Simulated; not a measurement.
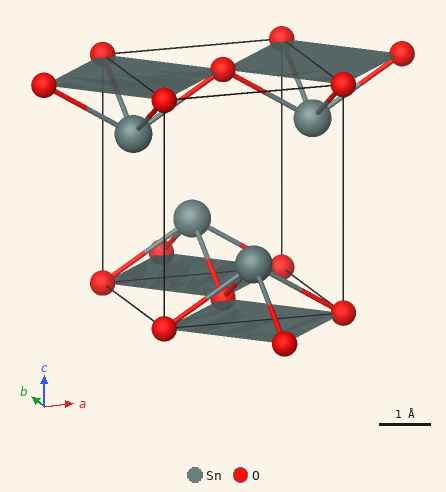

*The input geometry (polyhedral view of the cell of the calculation, seen slightly off an axis; polyhedra are completed across the faces of the cell).*

# Phonon calculation, with input and output: SnO

- system: SnO (P4/nmm, 4 atoms in the cell)
- method: DFT, PBEsol, PAW with the program's default frozen-core files, scalar-relativistic; harmonic phonons by finite displacements, no spin polarisation

The structure derives from an entry of the Crystallography Open Database. It belongs to a series of runs on one base structure; here: volume scaled by 0.970, PAW files.

## The input
```yaml
crystal:
  lattice:
    - [3.76566229092, 0.0, 0.0]
    - [0.0, 3.76566229092, 0.0]
    - [0.0, 0.0, 4.700753652]
  atoms:
    - { symbol: Sn, position: [0.5, 0.0, 0.247584183994] }
    - { symbol: Sn, position: [0.0, 0.5, 0.752415816006] }
    - { symbol: O, position: [0.0, 0.0, 0.0] }
    - { symbol: O, position: [0.5, 0.5, 0.0] }
kpoints:
  mp_grid: { grid: [10, 10, 8] }
scf:
  occupations: { method: fermi_dirac, width: 0.08 }
hamiltonian:
  xc: pbesol
  pseudopotentials: { kind: paw }
phonons:
  supercell: [1, 1, 1]
```

Hardware: 1 thread of Arm Neoverse V1, 24 GiB of memory available, shared host.

Run as:
```bash
dft run input.yaml --threads 1 --pin off --max-ram 3072MiB --backend cpu --events-out ev --progress --plain --runs-dir out
```

## Log
```
Engine: dft, aarch64-unknown-linux-gnu
Pseudopotentials: kind: paw
Pseudopotential: Sn, paw, valence charge 14, recommended cutoff 420 eV (normal), Sn.paw
Pseudopotential: O, paw, valence charge 6, recommended cutoff 420 eV (normal), O.paw
Functional definition: PBEsol
  exchange = pbesol_x
  correlation = pbesol_c
Crystal: 4 atoms, lattice volume = 66.658 Å³
Basis set: ecut = 420 eV, 1287 PW (Γ), exchange–correlation on 54×54×64 points (8 copies of the dense FFT grid, shifted against one another)
Bands: 24, of which v1, the nominal top of the filled ones, is band 20 counted from 1 (19 counted from 0)
Symmetry: 16 space group operations
k-points: 105 of 800
Non-local potential: Sn, projectors of the file, l = 0: 2, l = 1: 2, l = 2: 2, l = 3: 2
Non-local potential: O, projectors of the file, l = 0: 2, l = 1: 2, l = 2: 1
PAW form: soft (Blöchl's): semilocal exchange-correlation on the pseudo side does not see the compensation charge
PAW frozen core: Sn, regenerated for the run's functional, and the local potential with it (the file was generated under x = pbe(κ = 0.804, μ = 0.2195149727645171), c = pbe(β = 0.06672455060314922))
PAW frozen core: O, regenerated for the run's functional, and the local potential with it (the file was generated under x = pbe(κ = 0.804, μ = 0.2195149727645171), c = pbe(β = 0.06672455060314922))
PAW one-centre angular grid: Sn, 590 points (default); XC on 64 Gauss nodes
PAW one-centre angular grid: O, 110 points (default); XC on 64 Gauss nodes
Initial density: superposition of atomic densities (neutral atoms: chi_scale 0, normalization atom), corrected by the library's trained network
Initial wavefunctions: pseudopotential atomic-orbital guess
Functional: x = pbesol(κ = 0.804, μ = 0.12345679012345678), c = pbesol(β = 0.046)
SCF iter   1: F=—  HF=-13021.440705 eV  |F-HF|=—  |Δ(HF+E_count)|=         —  Δρ=1.45e-2  dr2=1.17e-1  ethr=1.77e-3  ⟨swp⟩=5.9  Hψ=11486  notcnv=0
preconditioner: auto → Kerker (q_TF=auto, 2.506 Å⁻¹)  [metal: Δε(μ)=0.081 eV  Ē_g=18.093 eV  σ=0.080 eV  W_gap=0.24  n_scr=18 (ndim 8)  ℏωp=28.8 eV  f_vac=0.011  D(μ)=0.32/eV (n_scr^D=0)]
SCF iter   2: F=—  HF=-13021.412841 eV  |F-HF|=—  |Δ(HF+E_count)|=   2.79e-2  Δρ=2.49e-3  dr2=2.47e-3  ethr=2.92e-4  ⟨swp⟩=2.0  Hψ=4438  notcnv=0
SCF iter   3: F=—  HF=-13021.412569 eV  |F-HF|=—  |Δ(HF+E_count)|=   2.72e-4  Δρ=1.24e-3  dr2=8.41e-4  ethr=6.18e-6  ⟨swp⟩=2.7  Hψ=4668  notcnv=0
SCF iter   4: F=—  HF=-13021.412524 eV  |F-HF|=—  |Δ(HF+E_count)|=   4.50e-5  Δρ=3.09e-4  dr2=1.02e-4  ethr=2.10e-6  ⟨swp⟩=2.0  Hψ=4607  notcnv=0
SCF iter   5: F=—  HF=-13021.412533 eV  |F-HF|=—  |Δ(HF+E_count)|=   9.03e-6  Δρ=9.91e-5  dr2=1.04e-5  ethr=2.56e-7  ⟨swp⟩=2.3  Hψ=4633  notcnv=0
SCF iter   6: F=—  HF=-13021.412494 eV  |F-HF|=—  |Δ(HF+E_count)|=   3.88e-5  Δρ=2.85e-5  dr2=6.23e-7  ethr=2.61e-8  ⟨swp⟩=2.2  Hψ=3325  notcnv=0
SCF iter   7: F=—  HF=-13021.412496 eV  |F-HF|=—  |Δ(HF+E_count)|=   1.57e-6  Δρ=5.68e-6  dr2=2.41e-8  ethr=1.56e-9  ⟨swp⟩=2.6  Hψ=4269  notcnv=0
SCF iter   8: F=—  HF=-13021.412496 eV  |F-HF|=—  |Δ(HF+E_count)|=   4.45e-9  Δρ=1.58e-6  dr2=3.87e-9  ethr=6.02e-11  ⟨swp⟩=2.0  Hψ=4605  notcnv=0
SCF iter   9: F=—  HF=-13021.412496 eV  |F-HF|=—  |Δ(HF+E_count)|=  3.38e-10  Δρ=8.51e-7  dr2=7.52e-10  ethr=9.68e-12  ⟨swp⟩=2.0  Hψ=4470  notcnv=0
SCF iter  10: F=—  HF=-13021.412496 eV  |F-HF|=—  |Δ(HF+E_count)|=  2.22e-10  Δρ=2.27e-7  dr2=9.82e-11  ethr=1.88e-12  ⟨swp⟩=2.6  Hψ=4364  notcnv=0
SCF iter  11: F=-13021.412496 eV  HF=-13021.412496 eV  |F-HF|=3.64e-12  |Δ(HF+E_count)|=  7.28e-12  Δρ=5.23e-8  dr2=3.76e-12  ethr=1.00e-12  ⟨swp⟩=5.0  Hψ=8951  notcnv=0
SCF 1 converged in 11 iterations: F = -13021.412496 eV  dr2 = 3.76e-12
  greatest PAW one-centre occupation: 0.994 electrons in one spin orbital (limit 2), on the Sn atom at site 1 (counted from 0), in its partial waves of l = 2
Symmetry: 1 space group operations
k-points: 404 of 800 (time reversal used)
Initial density: handed on by an earlier stage of this run
Initial wavefunctions: those handed on with the density
iter 1 solved again at ethr=1.75e-8 eV; its pass at ethr=3.10e-3 eV (dr2=6.98e-6 eV) is discarded
SCF iter   1: F=—  HF=-13021.412514 eV  |F-HF|=—  |Δ(HF+E_count)|=         —  Δρ=1.45e-4  dr2=5.92e-6  ethr=1.75e-8  ⟨swp⟩=3.0  Hψ=50055  notcnv=0
preconditioner: auto → Kerker (q_TF=auto, 2.506 Å⁻¹)  [metal: Δε(μ)=0.006 eV  Ē_g=18.153 eV  σ=0.080 eV  W_gap=0.02  n_scr=18 (ndim 8)  ℏωp=28.8 eV  f_vac=0.006  D(μ)=0.27/eV (n_scr^D=0)]
SCF iter   2: F=—  HF=-13021.412471 eV  |F-HF|=—  |Δ(HF+E_count)|=   4.28e-5  Δρ=7.86e-5  dr2=2.20e-6  ethr=1.48e-8  ⟨swp⟩=1.0  Hψ=9696  notcnv=0
SCF iter   3: F=—  HF=-13021.412470 eV  |F-HF|=—  |Δ(HF+E_count)|=   6.33e-7  Δρ=1.08e-5  dr2=9.98e-8  ethr=5.49e-9  ⟨swp⟩=2.3  Hψ=14172  notcnv=0
SCF iter   4: F=—  HF=-13021.412470 eV  |F-HF|=—  |Δ(HF+E_count)|=   7.82e-9  Δρ=5.24e-6  dr2=1.64e-8  ethr=2.50e-10  ⟨swp⟩=2.0  Hψ=12936  notcnv=0
SCF iter   5: F=—  HF=-13021.412470 eV  |F-HF|=—  |Δ(HF+E_count)|=   1.02e-9  Δρ=2.64e-6  dr2=4.36e-9  ethr=4.09e-11  ⟨swp⟩=2.0  Hψ=13442  notcnv=0
SCF iter   6: F=—  HF=-13021.412470 eV  |F-HF|=—  |Δ(HF+E_count)|=  1.82e-11  Δρ=8.35e-7  dr2=6.64e-10  ethr=1.09e-11  ⟨swp⟩=2.1  Hψ=11981  notcnv=0
SCF iter   7: F=—  HF=-13021.412470 eV  |F-HF|=—  |Δ(HF+E_count)|=  5.46e-11  Δρ=4.76e-7  dr2=1.84e-10  ethr=1.66e-12  ⟨swp⟩=2.2  Hψ=13881  notcnv=0
SCF iter   8: F=—  HF=-13021.412470 eV  |F-HF|=—  |Δ(HF+E_count)|=  1.82e-11  Δρ=1.83e-7  dr2=3.46e-11  ethr=1.00e-12  ⟨swp⟩=2.0  Hψ=11415  notcnv=0
SCF iter   9: F=—  HF=-13021.412470 eV  |F-HF|=—  |Δ(HF+E_count)|=    0.00e0  Δρ=6.07e-8  dr2=6.25e-12  ethr=1.00e-12  ⟨swp⟩=1.0  Hψ=9696  notcnv=0
SCF iter  10: F=-13021.412470 eV  HF=-13021.412470 eV  |F-HF|=1.82e-12  |Δ(HF+E_count)|=  1.82e-12  Δρ=1.94e-8  dr2=3.94e-13  ethr=1.00e-12  ⟨swp⟩=6.0  Hψ=40909  notcnv=0
SCF 2 converged in 10 iterations: F = -13021.412470 eV  dr2 = 3.94e-13
  greatest PAW one-centre occupation: 0.994 electrons in one spin orbital (limit 2), on the Sn atom at site 0 (counted from 0), in its partial waves of l = 2
Symmetry: 8 space group operations
k-points: 105 of 800 (time reversal used)
iter 1 solved again at ethr=4.24e-8 eV; its pass at ethr=3.10e-3 eV (dr2=1.69e-5 eV) is discarded
SCF iter   1: F=—  HF=-13021.412506 eV  |F-HF|=—  |Δ(HF+E_count)|=         —  Δρ=1.72e-4  dr2=1.26e-5  ethr=4.24e-8  ⟨swp⟩=3.4  Hψ=15359  notcnv=0
preconditioner: auto → Kerker (q_TF=auto, 2.506 Å⁻¹)  [metal: Δε(μ)=0.005 eV  Ē_g=18.158 eV  σ=0.080 eV  W_gap=0.02  n_scr=18 (ndim 8)  ℏωp=28.8 eV  f_vac=0.006  D(μ)=0.26/eV (n_scr^D=0)]
SCF iter   2: F=—  HF=-13021.412460 eV  |F-HF|=—  |Δ(HF+E_count)|=   4.56e-5  Δρ=8.05e-5  dr2=3.53e-6  ethr=3.14e-8  ⟨swp⟩=2.6  Hψ=4691  notcnv=0
SCF iter   3: F=—  HF=-13021.412458 eV  |F-HF|=—  |Δ(HF+E_count)|=   2.46e-6  Δρ=3.29e-5  dr2=8.66e-7  ethr=8.82e-9  ⟨swp⟩=2.2  Hψ=4494  notcnv=0
SCF iter   4: F=—  HF=-13021.412457 eV  |F-HF|=—  |Δ(HF+E_count)|=   2.34e-7  Δρ=9.89e-6  dr2=1.61e-7  ethr=2.16e-9  ⟨swp⟩=2.0  Hψ=3285  notcnv=0
SCF iter   5: F=—  HF=-13021.412457 eV  |F-HF|=—  |Δ(HF+E_count)|=   2.80e-8  Δρ=3.38e-6  dr2=1.51e-8  ethr=4.02e-10  ⟨swp⟩=2.6  Hψ=4123  notcnv=0
SCF iter   6: F=—  HF=-13021.412457 eV  |F-HF|=—  |Δ(HF+E_count)|=   1.28e-9  Δρ=1.34e-6  dr2=2.15e-9  ethr=3.78e-11  ⟨swp⟩=2.4  Hψ=4537  notcnv=0
SCF iter   7: F=—  HF=-13021.412457 eV  |F-HF|=—  |Δ(HF+E_count)|=  3.24e-10  Δρ=3.13e-7  dr2=1.29e-10  ethr=5.37e-12  ⟨swp⟩=2.0  Hψ=3334  notcnv=0
SCF iter   8: F=—  HF=-13021.412457 eV  |F-HF|=—  |Δ(HF+E_count)|=  2.55e-11  Δρ=1.24e-7  dr2=1.48e-11  ethr=1.00e-12  ⟨swp⟩=1.4  Hψ=2744  notcnv=0
SCF iter   9: F=-13021.412457 eV  HF=-13021.412457 eV  |F-HF|=0.00e0  |Δ(HF+E_count)|=  3.64e-12  Δρ=5.20e-8  dr2=2.82e-12  ethr=1.00e-12  ⟨swp⟩=6.1  Hψ=10891  notcnv=0
SCF 3 converged in 9 iterations: F = -13021.412457 eV  dr2 = 2.82e-12
iter 1 solved again at ethr=1.57e-12 eV; its pass at ethr=3.10e-3 eV (dr2=6.29e-10 eV) is discarded
SCF iter   1: F=—  HF=-13021.412496 eV  |F-HF|=—  |Δ(HF+E_count)|=         —  Δρ=1.65e-6  dr2=7.84e-10  ethr=1.57e-12  ⟨swp⟩=3.1  Hψ=15263  notcnv=0
preconditioner: auto → Kerker (q_TF=auto, 2.506 Å⁻¹)  [metal: Δε(μ)=0.020 eV  Ē_g=18.148 eV  σ=0.080 eV  W_gap=0.06  n_scr=18 (ndim 8)  ℏωp=28.8 eV  f_vac=0.006  D(μ)=0.27/eV (n_scr^D=0)]
SCF iter   2: F=—  HF=-13021.412453 eV  |F-HF|=—  |Δ(HF+E_count)|=   4.28e-5  Δρ=9.81e-7  dr2=2.65e-10  ethr=1.57e-12  ⟨swp⟩=2.2  Hψ=4660  notcnv=0
SCF iter   3: F=—  HF=-13021.412453 eV  |F-HF|=—  |Δ(HF+E_count)|=  4.55e-11  Δρ=4.85e-7  dr2=6.51e-11  ethr=1.00e-12  ⟨swp⟩=1.9  Hψ=3155  notcnv=0
SCF iter   4: F=—  HF=-13021.412453 eV  |F-HF|=—  |Δ(HF+E_count)|=  3.64e-12  Δρ=1.97e-7  dr2=1.47e-11  ethr=1.00e-12  ⟨swp⟩=1.0  Hψ=2520  notcnv=0
SCF iter   5: F=-13021.412453 eV  HF=-13021.412453 eV  |F-HF|=3.64e-12  |Δ(HF+E_count)|=  3.64e-12  Δρ=1.02e-7  dr2=3.25e-12  ethr=1.00e-12  ⟨swp⟩=6.0  Hψ=10910  notcnv=0
SCF 4 converged in 5 iterations: F = -13021.412453 eV  dr2 = 3.25e-12
Symmetry: 2 space group operations
k-points: 227 of 800 (time reversal used)
iter 1 solved again at ethr=3.33e-8 eV; its pass at ethr=3.10e-3 eV (dr2=1.33e-5 eV) is discarded
SCF iter   1: F=—  HF=-13021.412525 eV  |F-HF|=—  |Δ(HF+E_count)|=         —  Δρ=1.34e-4  dr2=7.54e-6  ethr=3.33e-8  ⟨swp⟩=3.4  Hψ=33073  notcnv=0
SCF iter   2: F=—  HF=-13021.412480 eV  |F-HF|=—  |Δ(HF+E_count)|=   4.46e-5  Δρ=6.49e-5  dr2=1.67e-6  ethr=1.88e-8  ⟨swp⟩=2.3  Hψ=8007  notcnv=0
SCF iter   3: F=—  HF=-13021.412480 eV  |F-HF|=—  |Δ(HF+E_count)|=   7.66e-7  Δρ=1.06e-5  dr2=6.55e-8  ethr=4.19e-9  ⟨swp⟩=2.0  Hψ=9245  notcnv=0
SCF iter   4: F=—  HF=-13021.412480 eV  |F-HF|=—  |Δ(HF+E_count)|=   1.73e-8  Δρ=3.65e-6  dr2=1.23e-8  ethr=1.64e-10  ⟨swp⟩=2.4  Hψ=9992  notcnv=0
SCF iter   5: F=—  HF=-13021.412480 eV  |F-HF|=—  |Δ(HF+E_count)|=  2.62e-10  Δρ=2.35e-6  dr2=3.19e-9  ethr=3.08e-11  ⟨swp⟩=2.2  Hψ=7831  notcnv=0
SCF iter   6: F=—  HF=-13021.412480 eV  |F-HF|=—  |Δ(HF+E_count)|=  5.17e-10  Δρ=7.15e-7  dr2=3.50e-10  ethr=7.97e-12  ⟨swp⟩=2.0  Hψ=7510  notcnv=0
SCF iter   7: F=—  HF=-13021.412480 eV  |F-HF|=—  |Δ(HF+E_count)|=  6.18e-11  Δρ=1.49e-7  dr2=1.53e-11  ethr=1.00e-12  ⟨swp⟩=2.3  Hψ=7067  notcnv=0
SCF iter   8: F=-13021.412480 eV  HF=-13021.412480 eV  |F-HF|=1.82e-12  |Δ(HF+E_count)|=  7.28e-12  Δρ=3.71e-8  dr2=9.89e-13  ethr=1.00e-12  ⟨swp⟩=6.0  Hψ=23369  notcnv=0
SCF 5 converged in 8 iterations: F = -13021.412480 eV  dr2 = 9.89e-13
SCF converged after 11 iterations
Free energy (F): -13021.412496 eV
Harris-Foulkes:  -13021.412496 eV  (|F-HF|=3.64e-12)
Internal energy: -13021.406794 eV  (E = F + TS)
E sigma→0 (E₀):  -13021.409645 eV
Entropy (-TS):   -0.005702 eV (-1.425 meV/atom)
Fermi energy:    10.676178 eV
--- Per-component energies (eV) ---
  E_band       = -162.612989
  E_kinetic    = 725.049267
  E_local      = -2505.518554  (includes V_loc(G=0)·N_el)
  E_nonlocal   = 36.564751
  E_hartree    = 1372.355724
  E_xc         = -904.679035
  E_vxc        = -381.459723  (∫ρ·V_xc dr)
  E_paw        = -8435.833451  (= ΣΔE_a)
  E_vpaw       = -781.964983  (= ΣTr[D̂ρ^β])
  E_aug_tail   = 0.004837  (compensation charges beyond the density's cutoff)
  E_ewald      = -3309.990588
  E_core_change = 0.640255  (= ΣΔE_core)
  E_smearing   = -0.005702  (= −TS)
  E_closure    = 0.000000  (closes the sum)
  Σ components = -13021.412496   (vs F -13021.412496, Δ=0.00e0)
--- Forces (eV/Å), atoms counted from 1 ---
  atom   1  Sn     0.00000000     0.00000000    -0.00094356
  atom   2  Sn     0.00000000     0.00000000     0.00094356
  atom   3  O      0.00000000     0.00000000     0.00000000
  atom   4  O      0.00000000     0.00000000    -0.00000000
  max |Σ_I F_I| component: 0.00e0 eV/Å
--- Band table (eV; the first three rows and the last of 105) ---
  k-point 0: bands = ["-11.4541", "-10.9904", "-10.9904", "-10.9858", "-10.9373", "-10.9295", "-10.8702", "-10.8607", "-10.8407", "-10.8407", "-9.8030", "-6.9386", "2.7727", "3.4883", "4.1349", "4.1349", "6.9937", "7.3831", "7.3831", "10.6809", "12.9222", "15.0528", "15.0528", "15.3077"]
  k-point 1: bands = ["-11.4503", "-10.9897", "-10.9857", "-10.9857", "-10.9349", "-10.9269", "-10.8727", "-10.8631", "-10.8461", "-10.8461", "-9.7951", "-6.9387", "2.1627", "4.1566", "4.1566", "4.2696", "6.9805", "7.3806", "7.3806", "10.5734", "12.6601", "14.5629", "14.5629", "15.3508"]
  k-point 2: bands = ["-11.4409", "-10.9993", "-10.9726", "-10.9726", "-10.9278", "-10.9195", "-10.8797", "-10.8702", "-10.8610", "-10.8610", "-9.7761", "-6.9392", "1.5041", "4.2098", "4.2098", "5.4365", "6.9490", "7.3741", "7.3741", "10.1028", "12.3296", "13.8792", "13.8792", "14.9972"]
  k-point 104: bands = ["-11.3729", "-11.3729", "-10.9467", "-10.9467", "-10.9133", "-10.9133", "-10.8951", "-10.8951", "-10.8410", "-10.8410", "-7.8592", "-7.8592", "1.4106", "1.4106", "4.6934", "4.6934", "7.6451", "7.6451", "8.0565", "8.0565", "12.7283", "12.7283", "14.8700", "14.8700"]
--- Phonons: 4 displaced members + reference (amplitude 0.0025 Å, Σ member SCF iterations 32) ---
  symmetry images taken by strict's conditions (phonons.symmetry_images: auto; settled by no image being taken that strict refuses)
  ASR residual: 2.190e-4 → 0.000e0 eV/Å²; symmetrization residual: 7.127e-5 eV/Å²
  largest component of a force at the reference: 9.4e-4 eV/Å
  ASR residual per site (eV/Å²): 3.18e-5 3.18e-5 2.19e-4 2.19e-4
  Γ frequencies (cm⁻¹): 0.00 0.00 0.00 116.11 116.11 209.68 278.29 278.29 348.11 364.51 476.45 476.45
  density of states and harmonic sums: on the 16×16×13 q-mesh, interpolated from the force constants of a 1×1×1 supercell (no non-analytic term)
  largest difference from the sums on the solved wave vectors: F 5.33e-1 eV, S 7.90e-4 and C_V 2.57e-4 eV/K
  zero-point energy: 0.181685 eV/cell   skipped modes (ω ≤ 0): 21, of them read as no rigid motion or as one in doubt: 18 (1.082e-2 modes/cell left out, lowest 0.00 cm⁻¹)   left out of the sums: 9.77e-4 of the cell's modes: C_V's classical limit lies that fraction below 3 k_B per atom; for a crystal, a wire or a layer, F and S can be off by more, and a phonons.interpolated_qmesh denser along its periods is the remedy for the sampling
```

## Results in brief

| quantity | value |
| --- | --- |
| outcome | converged |
| space group (tolerance 0.01 Å) | P4/nmm (129) |
| electrons treated | 40 |
| free energy | −13021.4125 eV |
| Fermi energy | 10.676 eV |
| largest force (length of the vector) | 0.001 eV/Å |
| wall time | 2.9 min |
| peak memory | 0.84 GiB |
